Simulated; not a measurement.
Geometry relaxation of Al₂O₃

Al₂O₃ (R3m, 5 atoms in the cell), computed with DFT PBEsol, scalar-relativistic, plane waves, PAW, no spin polarisation.

The structure derives from a Materials Project entry. It belongs to a series of runs on one base structure; here: the database's cell, atoms relaxed. Figures and captions count atoms from 1; the log counts them from 0 in places.

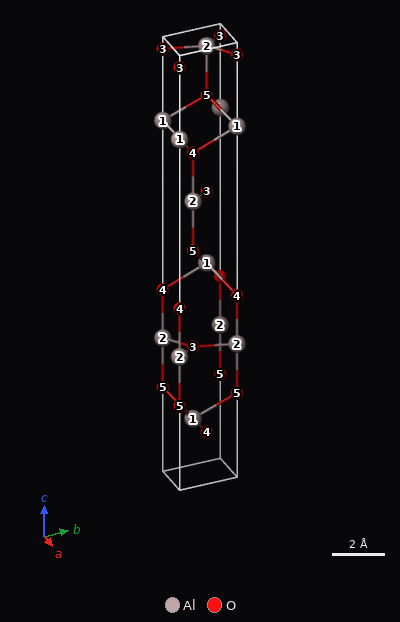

Fig. 1: The input geometry (ball-and-stick view of the cell 3 times as large as that of the calculation, set on its symmetry axes, seen slightly off an axis; atoms are numbered from 1 in the order of the input). Near neighbours in the crystal (not all of them lie inside the picture): Al has 6 O at 1.96 to 1.98 Å; Al has 5 O at 1.73 to 1.96 Å; O has 3 Al at 1.73 Å; O has 4 Al at 1.92 to 1.98 Å.

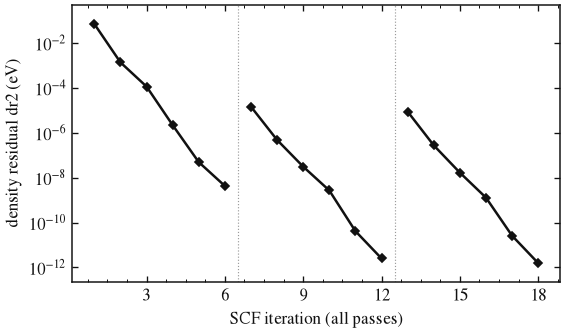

Fig. 2: Convergence of the self-consistent field: density residual dr2 against the SCF iteration. The dotted lines part the SCF passes of the relaxation: geometry steps, rejected trials and re-solves on a re-selected basis. The passes take 6, 6 and 6 iterations.

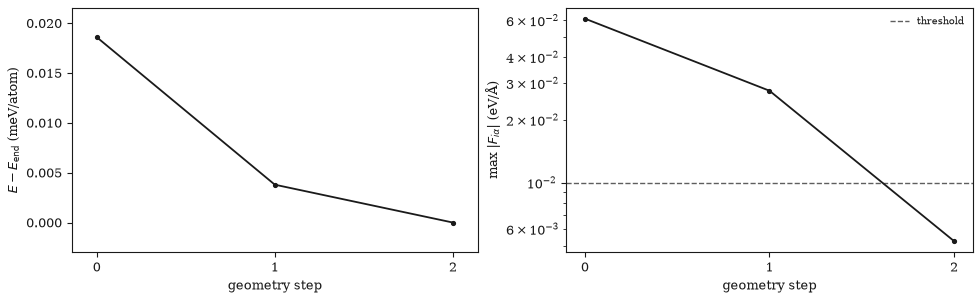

Fig. 3: Progress of the relaxation, step by step (the first geometry is step 0 here and step 1 in the log). Over 2 geometry steps the energy falls by next to nothing (0.0 meV per atom). The largest force component goes from 0.061 to 0.0053 eV/Å. No atom moves by more than 0.005 Å. The cell doesn't change. The space group stays R3m (No. 160). (Atoms are counted from 1 in the order of the input.)

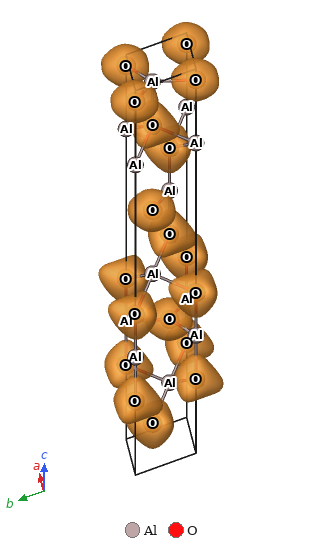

Fig. 4: Isosurface of the ELF at 0.7 (orange), seen at an oblique angle. Only the valence region is drawn (cores and ρ < 0.01 e/Å³ removed). Sticks mark near contacts. The outline is the cell set on symmetry axes. Values along the shortest contacts: Al–O (1.73 Å): the ELF is about 0.85 at the midpoint. Al–O (1.92 Å): the ELF is about 0.80 at the midpoint. The fields are those of the smooth PAW valence density.

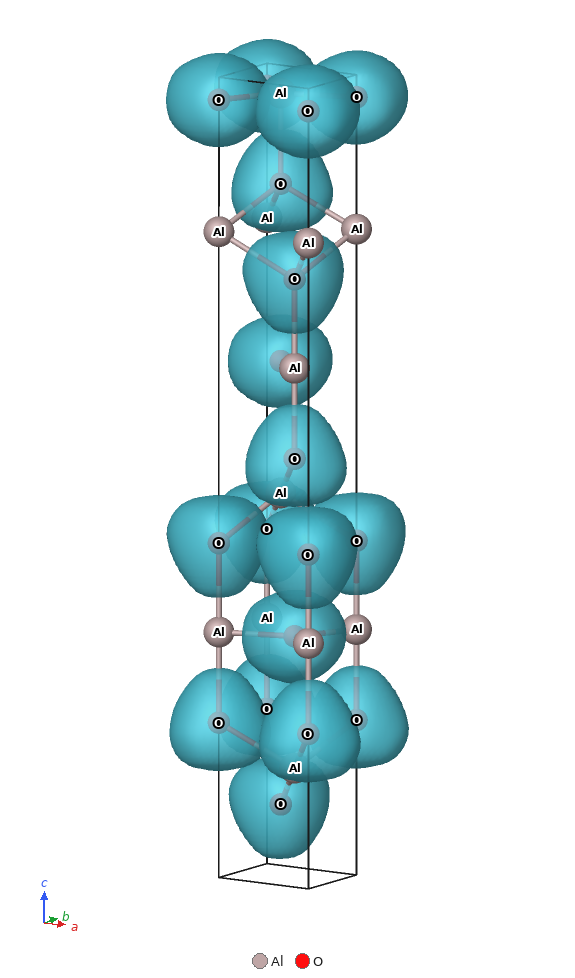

Fig. 5: Isosurface of the valence electron density at 0.3 e/Å³ (cyan), seen slightly off an axis. Sticks mark near contacts. The outline is the cell set on symmetry axes. At this value the density breaks into separate islands; it holds about 80 % of the electrons treated as valence. On the grid the lowest density along these lines, outside the cores, is 0.63 e/Å³ (Al–O, 1.73 Å), 0.46 e/Å³ (Al–O, 1.92 Å) and 0.43 e/Å³ (Al–O, 1.96 Å).

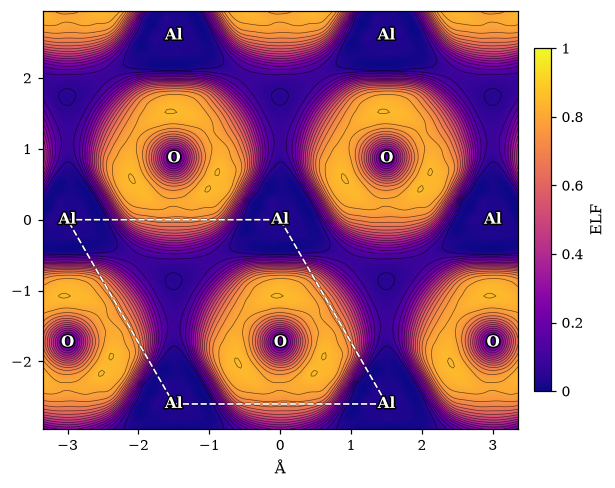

Fig. 6: Electron localisation function on the (001) plane of the conventional cell. Atoms in the plane: Al and O. Al–O (1.73 Å): the ELF is about 0.80 at the midpoint.

These pictures come from the run below.

### The input
```yaml
crystal:
  lattice:
    - [1.500843248, 0.8665122532, 5.76671378]
    - [-1.500843248, 0.8665122532, 5.76671378]
    - [0.0, -1.7330245065, 5.76671378]
  atoms:
    - { symbol: Al, position: [0.80706128, 0.80706128, 0.80706128] }
    - { symbol: Al, position: [0.30673961, 0.30673961, 0.30673961] }
    - { symbol: O, position: [0.97182741, 0.97182741, 0.97182741] }
    - { symbol: O, position: [0.41787587, 0.41787587, 0.41787587] }
    - { symbol: O, position: [0.19349481, 0.19349481, 0.19349481] }
basis:
  ecutwfc: 420
kpoints:
  mp_grid: { grid: [12, 12, 12] }
hamiltonian:
  xc: pbesol
scf:
  occupations: { method: gaussian, width: 0.02 }
output:
  forces: true
  stress: true
  eigenvalues: true
  write_density: true
  write_potential: true
  elf: true
  volumetric_format: npy
relax:
  adjacent_minimum: "off"
  f_tol: 0.01
  max_steps: 40
```

Launch command:
```bash
dft run input.yaml --threads 1 --pin off --max-ram 2560MiB --backend cpu --events-out ev --progress --plain --runs-dir out
```

### The program's output
```
Warning: output.stress: scf.convergence.dr2_threshold = 1e-7 eV (the SCF's general default) is looser than the 5e-10 eV advised for a printed stress (1e-10 eV for each atom of the cell: 5). What an SCF threshold leaves in a stress goes as its square root, and in the free energy as the threshold itself, and one threshold admits the most on a small cell: of the crystals measured, under no hybrid functional and no lock of the moments, on runs that ended without the residual-converged pass, on stresses that held no estimate of that error, the worst erred by over 100 MPa in a component at 1e-7 eV an atom and by under 5 at 1e-10. Every solve of this run answers to scf.convergence.dr2_threshold, and the tensor of one is reported: a single SCF on the reported geometry and on this run's grids (its basis.xc_grid and basis.ecutrho_ratio typed), with scf.convergence.dr2_threshold at 5e-10 eV or tighter, prints it and tightens no other solve. Else set scf.convergence.dr2_threshold to 5e-10 eV or tighter. The threshold is an SCF's pass mark: one that does not reach it within its budget of iterations ends unconverged, or closes short of it on a stop that the run arms, and scf.convergence.dr2_threshold's page says what that costs each kind of run
basis.fft_grid_basis auto: the FFT boxes are laid along the combinations [[1, -1, 0], [0, 1, 0], [0, -1, 1]] of the cell's own vectors, 3.002, 6.021 and 3.002 Å long. The dense box has 24×45×24 points. Along the cell's own vectors, as sized, it would have 45×45×45, 3.52 times as many. Of the 6 symmetry operations that the crystal satisfies within crystal.symmetry.tolerance (time reversal apart; of a slab, those that keep its plane) the dense box along the cell's own vectors carries 6, and the one as laid loses 4 of those. basis.fft_grid_basis: typed keeps the cell's own vectors: state it where this run's energies or levels are differenced outside the engine with another run's, or held beside a run that keeps those vectors. Those combinations have planes normal to reciprocal vector 3, as the cell's own vectors have. Each planar average written beside output.write_density, output.write_potential has a row for each plane of the box: 24. The volumetric files lie along those combinations, not along the cell's own vectors: a cube or XSF file states them, and fields.json those of NumPy files.
Engine: dft, aarch64-unknown-linux-gnu
Pseudopotentials: kind: paw
Pseudopotential: Al, paw, valence charge 3, recommended cutoff 420 eV (normal), Al.paw
Pseudopotential: O, paw, valence charge 6, recommended cutoff 420 eV (normal), O.paw
Functional definition: PBEsol
  exchange = pbesol_x
  correlation = pbesol_c
Crystal: 5 atoms, lattice volume = 44.998 Å³
Basis set: ecut = 420 eV, 841 PW (Γ), FFT grids on a1−a2, a2, −a2+a3, exchange–correlation on 48×90×48 points (8 copies of the dense FFT grid, shifted against one another)
Bands: 17, of which v1, the nominal top of the filled ones, is band 12 counted from 1 (11 counted from 0)
Symmetry: 6 space group operations
Space group: R3m (ITA 160), of the structure as read, at distance tolerance 3.6e-5 Å
k-points: 189 of 1728 (time reversal used)
Non-local potential: Al, projectors of the file, l = 0: 2, l = 1: 2, l = 2: 1
Non-local potential: O, projectors of the file, l = 0: 2, l = 1: 2, l = 2: 1
PAW form: soft (Blöchl's): semilocal exchange-correlation on the pseudo side does not see the compensation charge
PAW frozen core: Al, regenerated for the run's functional, and the local potential with it (the file was generated under x = pbe(κ = 0.804, μ = 0.2195149727645171), c = pbe(β = 0.06672455060314922))
PAW frozen core: O, regenerated for the run's functional, and the local potential with it (the file was generated under x = pbe(κ = 0.804, μ = 0.2195149727645171), c = pbe(β = 0.06672455060314922))
PAW one-centre angular grid: Al, 110 points (default); XC on 64 Gauss nodes
PAW one-centre angular grid: O, 110 points (default); XC on 64 Gauss nodes
Initial density: superposition of atomic densities (neutral atoms: chi_scale 0, normalization atom), corrected by the library's trained network
Initial wavefunctions: pseudopotential atomic-orbital guess
Functional: x = pbesol(κ = 0.804, μ = 0.12345679012345678), c = pbesol(β = 0.046)
SCF iter   1: F=—  HF=-2738.900409 eV  |F-HF|=—  |Δ(HF+E_count)|=         —  Δρ=1.42e-2  dr2=7.08e-2  ethr=1.77e-3  ⟨swp⟩=6.3  Hψ=19359  notcnv=0
preconditioner: auto → none  [insulator: Δε(μ)=4.047 eV  Ē_g=16.546 eV  σ=0.020 eV  W_gap=1.00  n_scr=10 (ndim 8)  ℏωp=27.1 eV  f_vac=0.000  D(μ)=0.00/eV (n_scr^D=0)  ε∞_Penn≈3.7]
SCF iter   2: F=—  HF=-2738.879773 eV  |F-HF|=—  |Δ(HF+E_count)|=   2.06e-2  Δρ=1.71e-3  dr2=1.38e-3  ethr=2.95e-4  ⟨swp⟩=2.9  Hψ=7476  notcnv=0  defer=176
SCF iter   3: F=—  HF=-2738.879558 eV  |F-HF|=—  |Δ(HF+E_count)|=   2.15e-4  Δρ=6.80e-4  dr2=1.15e-4  ethr=5.75e-6  ⟨swp⟩=2.5  Hψ=5081  notcnv=0  defer=189
iter 4 did not close the SCF: its close was put off for the readings that it lacked (scf_convergence_deferred on its scf_iter line)
SCF iter   4: F=-2738.879573 eV  HF=-2738.879574 eV  |F-HF|=8.92e-7  |Δ(HF+E_count)|=   1.55e-5  Δρ=7.99e-5  dr2=2.20e-6  ethr=4.80e-7  ⟨swp⟩=2.0  Hψ=4864  notcnv=0  defer=189
iter 5 did not close the SCF: its close was put off for the readings that it lacked (scf_convergence_deferred on its scf_iter line)
SCF iter   5: F=-2738.879574 eV  HF=-2738.879574 eV  |F-HF|=1.36e-8  |Δ(HF+E_count)|=   1.44e-7  Δρ=1.41e-5  dr2=4.93e-8  ethr=9.15e-9  ⟨swp⟩=2.0  Hψ=4644  notcnv=0  defer=189
SCF iter   6: F=-2738.879574 eV  HF=-2738.879574 eV  |F-HF|=1.76e-9  |Δ(HF+E_count)|=   2.11e-9  Δρ=3.91e-6  dr2=4.29e-9  ethr=2.06e-10  ⟨swp⟩=9.1  Hψ=22639  notcnv=0
SCF 1 converged in 6 iterations: F = -2738.879574 eV  dr2 = 4.29e-9
  greatest PAW one-centre occupation: 0.864 electrons in one spin orbital (limit 2), on the O atom at site 2 (counted from 0), in its partial waves of l = 0
relax step   1: F+E_penalty+E_count = -2738.87957386 eV  Δ(F+E_penalty+E_count) = +0.000e0 eV  max|allowed force component| = 6.124e-2 eV/Å  Δτ_max = 0.0000 Å  (6 SCF iters, dr2 threshold 2.50e-6 eV, accepted)
Initial density: handed on by an earlier stage of this run
Initial wavefunctions: those handed on with the density
iter 1 solved again at ethr=5.83e-8 eV; its pass at ethr=3.10e-3 eV (dr2=1.40e-5 eV) is discarded
SCF iter   1: F=—  HF=-2738.879682 eV  |F-HF|=—  |Δ(HF+E_count)|=         —  Δρ=1.34e-4  dr2=1.46e-5  ethr=5.83e-8  ⟨swp⟩=1.0  Hψ=10973  notcnv=0  defer=97
preconditioner: auto → none  [insulator: Δε(μ)=4.175 eV  Ē_g=16.635 eV  σ=0.020 eV  W_gap=1.00  n_scr=10 (ndim 8)  ℏωp=27.1 eV  f_vac=0.000  D(μ)=0.00/eV (n_scr^D=0)  ε∞_Penn≈3.7]
SCF iter   2: F=—  HF=-2738.879648 eV  |F-HF|=—  |Δ(HF+E_count)|=   3.37e-5  Δρ=3.84e-5  dr2=4.82e-7  ethr=5.83e-8  ⟨swp⟩=2.1  Hψ=4549  notcnv=0  defer=104
iter 3 did not close the SCF: its close was put off for the readings that it lacked (scf_convergence_deferred on its scf_iter line)
SCF iter   3: F=-2738.879648 eV  HF=-2738.879648 eV  |F-HF|=2.20e-9  |Δ(HF+E_count)|=   9.22e-8  Δρ=1.40e-5  dr2=3.11e-8  ethr=2.01e-9  ⟨swp⟩=2.5  Hψ=4415  notcnv=0  defer=104
iter 4 did not close the SCF: its close was put off for the readings that it lacked (scf_convergence_deferred on its scf_iter line)
SCF iter   4: F=-2738.879648 eV  HF=-2738.879648 eV  |F-HF|=9.09e-10  |Δ(HF+E_count)|=   1.35e-9  Δρ=3.48e-6  dr2=2.70e-9  ethr=1.30e-10  ⟨swp⟩=2.4  Hψ=5164  notcnv=0  defer=104
iter 5 did not close the SCF: its close was put off for the readings that it lacked (scf_convergence_deferred on its scf_iter line)
SCF iter   5: F=-2738.879648 eV  HF=-2738.879648 eV  |F-HF|=1.82e-11  |Δ(HF+E_count)|=  3.18e-11  Δρ=3.88e-7  dr2=4.17e-11  ethr=1.13e-11  ⟨swp⟩=2.0  Hψ=4598  notcnv=0  defer=104
SCF iter   6: F=-2738.879648 eV  HF=-2738.879648 eV  |F-HF|=1.36e-12  |Δ(HF+E_count)|=  3.18e-12  Δρ=1.05e-7  dr2=2.52e-12  ethr=1.00e-12  ⟨swp⟩=6.9  Hψ=15719  notcnv=0
SCF 2 converged in 6 iterations: F = -2738.879648 eV  dr2 = 2.52e-12
relax step   2: F+E_penalty+E_count = -2738.87964793 eV  Δ(F+E_penalty+E_count) = -7.407e-5 eV  max|allowed force component| = 2.762e-2 eV/Å  Δτ_max = 0.0012 Å  (6 SCF iters, dr2 threshold 2.34e-7 eV, accepted)
SCF iter   1: F=—  HF=-2738.879699 eV  |F-HF|=—  |Δ(HF+E_count)|=         —  Δρ=1.03e-4  dr2=8.86e-6  ethr=3.50e-7  ⟨swp⟩=2.3  Hψ=7906  notcnv=0  defer=38
preconditioner: auto → none  [insulator: Δε(μ)=4.176 eV  Ē_g=16.635 eV  σ=0.020 eV  W_gap=1.00  n_scr=10 (ndim 8)  ℏωp=27.1 eV  f_vac=0.000  D(μ)=0.00/eV (n_scr^D=0)  ε∞_Penn≈3.7]
SCF iter   2: F=—  HF=-2738.879667 eV  |F-HF|=—  |Δ(HF+E_count)|=   3.23e-5  Δρ=2.77e-5  dr2=2.78e-7  ethr=3.69e-8  ⟨swp⟩=2.8  Hψ=6403  notcnv=0  defer=33
iter 3 did not close the SCF: its close was put off for the readings that it lacked (scf_convergence_deferred on its scf_iter line)
SCF iter   3: F=-2738.879667 eV  HF=-2738.879667 eV  |F-HF|=2.89e-10  |Δ(HF+E_count)|=   5.08e-8  Δρ=9.88e-6  dr2=1.69e-8  ethr=1.16e-9  ⟨swp⟩=2.3  Hψ=4352  notcnv=0  defer=33
iter 4 did not close the SCF: its close was put off for the readings that it lacked (scf_convergence_deferred on its scf_iter line)
SCF iter   4: F=-2738.879667 eV  HF=-2738.879667 eV  |F-HF|=5.00e-10  |Δ(HF+E_count)|=   1.59e-9  Δρ=2.32e-6  dr2=1.30e-9  ethr=7.05e-11  ⟨swp⟩=2.2  Hψ=5109  notcnv=0  defer=33
iter 5 did not close the SCF: its close was put off for the readings that it lacked (scf_convergence_deferred on its scf_iter line)
SCF iter   5: F=-2738.879667 eV  HF=-2738.879667 eV  |F-HF|=1.27e-11  |Δ(HF+E_count)|=  3.82e-11  Δρ=3.05e-7  dr2=2.61e-11  ethr=5.41e-12  ⟨swp⟩=2.0  Hψ=4674  notcnv=0  defer=33
SCF iter   6: F=-2738.879667 eV  HF=-2738.879667 eV  |F-HF|=0.00e0  |Δ(HF+E_count)|=  2.73e-12  Δρ=8.07e-8  dr2=1.57e-12  ethr=1.00e-12  ⟨swp⟩=6.5  Hψ=15409  notcnv=0
SCF 3 converged in 6 iterations: F = -2738.879667 eV  dr2 = 1.57e-12
relax step   3: F+E_penalty+E_count = -2738.87966655 eV  Δ(F+E_penalty+E_count) = -1.862e-5 eV  max|allowed force component| = 5.250e-3 eV/Å  Δτ_max = 0.0009 Å  (6 SCF iters, accepted)
SCF converged after 6 iterations
Free energy (F): -2738.879667 eV
Harris-Foulkes:  -2738.879667 eV  (|F-HF|=0.00e0)
Internal energy: -2738.879667 eV  (E = F + TS)
E sigma→0 (E₀):  -2738.879667 eV
Fermi energy:    9.829723 eV
--- Per-component energies (eV) ---
  E_band       = 17.299657
  E_kinetic    = 588.004070
  E_local      = -1029.620491  (includes V_loc(G=0)·N_el)
  E_nonlocal   = 163.899795
  E_hartree    = 378.561622
  E_xc         = -302.258238
  E_vxc        = -345.378491  (∫ρ·V_xc dr)
  E_paw        = -1368.606099  (= ΣΔE_a)
  E_vpaw       = -116.736068  (= ΣTr[D̂ρ^β])
  E_aug_tail   = 0.007581  (compensation charges beyond the density's cutoff)
  E_ewald      = -1169.012048
  E_core_change = 0.144142  (= ΣΔE_core)
  E_smearing   = -0.000000  (= −TS)
  E_closure    = -0.000000  (closes the sum)
  Σ components = -2738.879667   (vs F -2738.879667, Δ=0.00e0)
--- Forces (eV/Å), atoms counted from 1 ---
  atom   1  Al    -0.00000000     0.00000000    -0.00218588
  atom   2  Al     0.00000000     0.00000000    -0.00525016
  atom   3  O      0.00000000    -0.00000000     0.00257064
  atom   4  O     -0.00000000    -0.00000000     0.00234531
  atom   5  O      0.00000000    -0.00000000     0.00251838
  max |Σ_I F_I| component: 1.71e-6 eV/Å
--- Stress (GPa, compression-positive) ---
        3.014320       0.000000       0.000000
        0.000000       3.014320       0.000000
        0.000000       0.000000       1.494639
  P = ⅓ Tr σ = 2.5078 GPa (25.078 kbar)
--- Band table (eV; the first three rows and the last of 189) ---
  k-point 0: bands = ["-12.0439", "-10.2630", "-9.1209", "2.6615", "3.2318", "3.8471", "3.8471", "5.8187", "5.8187", "6.7162", "6.7162", "7.7418", "11.9177", "15.3120", "15.4863", "20.1376", "20.1376"]
  k-point 1: bands = ["-11.9707", "-10.2228", "-9.0902", "2.4701", "3.1827", "3.8016", "3.8493", "5.6896", "5.7312", "6.4291", "6.7229", "7.6426", "12.3306", "15.5260", "15.6771", "19.8512", "20.3536"]
  k-point 2: bands = ["-11.7613", "-10.1084", "-9.0126", "2.0073", "2.9668", "3.6819", "3.8103", "5.2494", "5.5157", "6.0303", "6.7221", "7.3922", "13.2321", "15.8073", "16.3092", "19.2812", "19.9202"]
  k-point 188: bands = ["-11.7822", "-10.9191", "-8.6554", "1.6127", "3.8320", "3.8320", "5.5501", "5.8938", "5.8938", "5.9140", "6.6543", "6.6543", "13.3928", "14.1314", "15.2818", "20.0638", "20.0638"]
--- Relaxed structure (3 steps of the walk, 3 accepted, 0 SCFs on fresh bases) ---
  F+E_penalty+E_count = -2738.87966655 eV   max|allowed force component| = 5.250e-3 eV/Å
  atoms:
    - { symbol: Al, position: [0.8070437992906615, 0.8070437992906615, 0.8070437992906615] }
    - { symbol: Al, position: [0.3067428651202451, 0.3067428651202451, 0.3067428651202451] }
    - { symbol: O, position: [0.9717883929394177, 0.9717883929394177, 0.9717883929394177] }
    - { symbol: O, position: [0.4178055825797291, 0.4178055825797291, 0.4178055825797291] }
    - { symbol: O, position: [0.19361834006994696, 0.19361834006994696, 0.19361834006994694] }
```

### Trajectory as extended XYZ (Å, eV, eV/Å), 3 frames, from step=1 to step=3
```
5
Lattice="1.5008 0.8665 5.7667 -1.5008 0.8665 5.7667 0.0000 -1.7330 5.7667" Properties=species:S:1:pos:R:3:forces:R:3 step=1 energy=-2738.87957
Al    0.0000    0.0000   13.9623    0.0000   0.0000  -0.0205
Al    0.0000    0.0000    5.3066    0.0000   0.0000   0.0028
O     0.0000    0.0000   16.8128    0.0000   0.0000  -0.0111
O     0.0000    0.0000    7.2293    0.0000   0.0000  -0.0325
O     0.0000    0.0000    3.3475    0.0000   0.0000   0.0612
5
Lattice="1.5008 0.8665 5.7667 -1.5008 0.8665 5.7667 0.0000 -1.7330 5.7667" Properties=species:S:1:pos:R:3:forces:R:3 step=2 energy=-2738.87965
Al    0.0000    0.0000   13.9621    0.0000   0.0000  -0.0087
Al    0.0000    0.0000    5.3067    0.0000   0.0000  -0.0026
O     0.0000    0.0000   16.8122    0.0000   0.0000  -0.0014
O     0.0000    0.0000    7.2287    0.0000   0.0000  -0.0149
O     0.0000    0.0000    3.3487    0.0000   0.0000   0.0276
5
Lattice="1.5008 0.8665 5.7667 -1.5008 0.8665 5.7667 0.0000 -1.7330 5.7667" Properties=species:S:1:pos:R:3:forces:R:3 step=3 energy=-2738.87967
Al    0.0000    0.0000   13.9620    0.0000   0.0000  -0.0022
Al    0.0000    0.0000    5.3067    0.0000   0.0000  -0.0053
O     0.0000    0.0000   16.8121    0.0000   0.0000   0.0026
O     0.0000    0.0000    7.2281    0.0000   0.0000   0.0023
O     0.0000    0.0000    3.3496    0.0000   0.0000   0.0025
```

### Summary

- outcome: converged
- space group (tolerance 0.01 Å): R3m (160)
- electrons treated: 24
- free energy: −2738.8797 eV
- Fermi energy: 9.830 eV
- gap on the k-point mesh: 4.18 eV
- pressure: 2.51 GPa
- final volume: 45.00 Å³
- largest force (length of the vector) at the end: 0.005 eV/Å
- final cell: a = 6.021 Å, b = 6.021 Å, c = 6.021 Å, α = 28.87°, β = 28.87°, γ = 28.87°
- hardware: 1 thread of Arm Neoverse V1, 24 GiB of memory available, shared host
- wall time: 46 s
- peak memory: 0.44 GiB

Warnings of the run: the SCF threshold is looser than advised for the printed stress.
